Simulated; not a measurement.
# Au: vibrational heat capacity

Gold (Au), cubic, space group Fm3̄m (No. 225); a = 4.048 Å. The phonons behind the curve were computed with LDA by linear response on a 4 × 4 × 4 mesh of wavevectors, at the computed lattice constants.

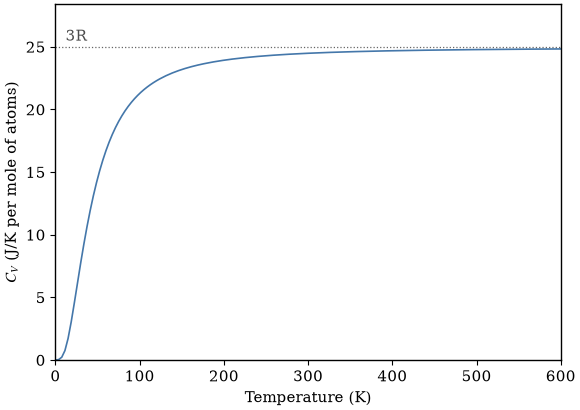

At 300 K the heat capacity is 24.5 J/K per mole of atoms, 98 % of the classical 3R = 24.9. Half of 3R is reached at 43 K and 90 % at 124 K. The highest phonon frequency is 159 cm⁻¹, which corresponds to 229 K: far below that temperature the stiffest modes are hardly excited. The calculation is harmonic and at constant volume, so a measured heat capacity at constant pressure lies somewhat higher at high temperature.

Measured cost: 80 s on 8 threads of Arm Neoverse V2, shared host (DFPT phonons, LDA, Au, 1 atom, k-mesh 20×20×20, cutoff 420 eV, q-mesh 4×4×4).
